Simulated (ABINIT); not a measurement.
Related calculations, starting from WO3 (P6/mmm).

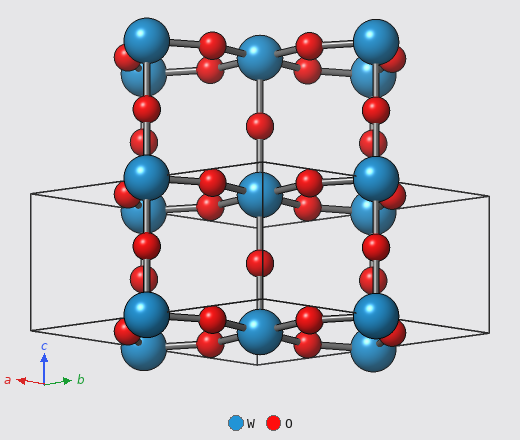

The structure (tungsten blue, oxygen red). 1×1×2 cells are drawn. Some periodic images of atoms are drawn too.

```cif
data_structure
_symmetry_space_group_name_H-M 'P 1'
_symmetry_Int_Tables_number 1
_cell_length_a 7.2980
_cell_length_b 7.2980
_cell_length_c 3.8990
_cell_angle_alpha 90.000
_cell_angle_beta 90.000
_cell_angle_gamma 120.000
_cell_volume 179.84
loop_
_atom_site_label
_atom_site_type_symbol
_atom_site_fract_x
_atom_site_fract_y
_atom_site_fract_z
_atom_site_occupancy
W1 W 0.50000 0.00000 0.00000 1
W2 W 0.50000 0.50000 0.00000 1
W3 W 0.00000 0.50000 0.00000 1
O4 O 0.50000 0.00000 0.50000 1
O5 O 0.50000 0.50000 0.50000 1
O6 O 0.00000 0.50000 0.50000 1
O7 O 0.21200 0.42400 0.00000 1
O8 O 0.78800 0.21200 0.00000 1
O9 O 0.57600 0.78800 0.00000 1
O10 O 0.78800 0.57600 0.00000 1
O11 O 0.21200 0.78800 0.00000 1
O12 O 0.42400 0.21200 0.00000 1
```

The cell and positions come from the Crystallography Open Database and are kept as given unless a step says otherwise. Spin-orbit coupling is left out unless a run names it.

G0W0 on PBEsol (3×3×4 mesh, Godby-Needs plasmon pole), bands and screening cutoff raised together. Program: ABINIT 10.8.3.

```tsv
run	1000 / bands	G0W0 gap (eV)
302 bands, screening to 116.7 eV	3.311	1.377
219 bands, screening to 89.8 eV	4.566	1.455
121 bands, screening to 50.9 eV	8.264	1.784
94 bands, screening to 37.6 eV	10.64	2.071
```

Fit the values against 1000 / bands by a straight line and predict the withheld run, 159 bands, screening to 67.5 eV (1000 / bands = 6.289). How good is the prediction?

Least squares: the means are x = 6.695 and y = 1.672 eV; Σ(x − x̄)(y − ȳ) = 3.209 and Σ(x − x̄)² = 33.99, so the slope is 0.09441.

G0W0: 1.040 +0.0944 x eV, with an r.m.s. residual of 0.027 eV. It predicts 1.633 eV; the run gave 1.599 eV, a miss of −0.034 eV, 5 % of the range of the series. The prediction is good.

With all rows in place the slope between neighbours lies between +0.06215 and +0.1209, so the series is no line and its intercept is not to be trusted; the two rows nearest to it give 1.171 eV.

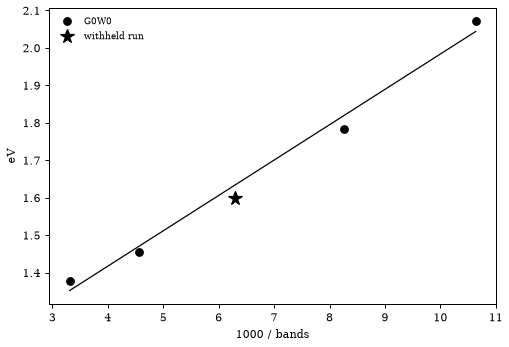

The fit and the withheld run.

Limits: not at the basis limit; no spin-orbit coupling; coarse k mesh.

Measured cost of this study's runs, whether or not they are used above (ABINIT, PBEsol, WO3, 12 atoms, k-mesh 3×3×4, cutoff 36 Ha), all on 4 MPI ranks of Arm Neoverse V1, shared host:

| run | bands | screening cutoff | frequencies | wall time |
| --- | --- | --- | --- | --- |
| SCF | – | – | – | 3.2 min |
| states at fixed density | 456 | – | – | 29 min |
| screening | 94 | 1.4 Ha | plasmon pole | 2.6 min |
| G0W0 self-energy | 94 | 1.4 Ha | plasmon pole | 8.9 s |
| screening | 121 | 1.9 Ha | plasmon pole | 4 min |
| G0W0 self-energy | 121 | 1.9 Ha | plasmon pole | 11 s |
| screening | 159 | 2.5 Ha | plasmon pole | 6.6 min |
| G0W0 self-energy | 159 | 2.5 Ha | plasmon pole | 17 s |
| screening | 219 | 3.3 Ha | plasmon pole | 11 min |
| G0W0 self-energy | 219 | 3.3 Ha | plasmon pole | 37 s |
| screening | 302 | 4.3 Ha | plasmon pole | 22 min |
| G0W0 self-energy | 302 | 4.3 Ha | plasmon pole | 95 s |

Each time is that of one step. Some steps read the files of earlier runs, which need not all be listed here.

[Paths, hosts, dates, memory and timing lines, banners, echoed tables and standing remarks are left out of the program output.]

[Logs are printed without paths, hosts, clocks, repeated set-up lines and the standing remarks that a program may print on its own settings, such as how far it seeks lower states.]

[Runs of the session that timed out or met a known fault of the program may be left out.]

[Hosts, paths, dates, database ids (printed as entryN), source tags and the programs' standing remarks are cut or masked in the printed files.]

[G0W0 gaps are taken among the corrected bands and points alone; a level outside them can change the order at an edge.]

[Where the unnamed code stands beside ABINIT at settings called matched, ABINIT's density can come from a denser mesh and the files from another edition; pairs whose starting gaps differed by over 0.03 eV were left out, so agreement reads better than it is.]
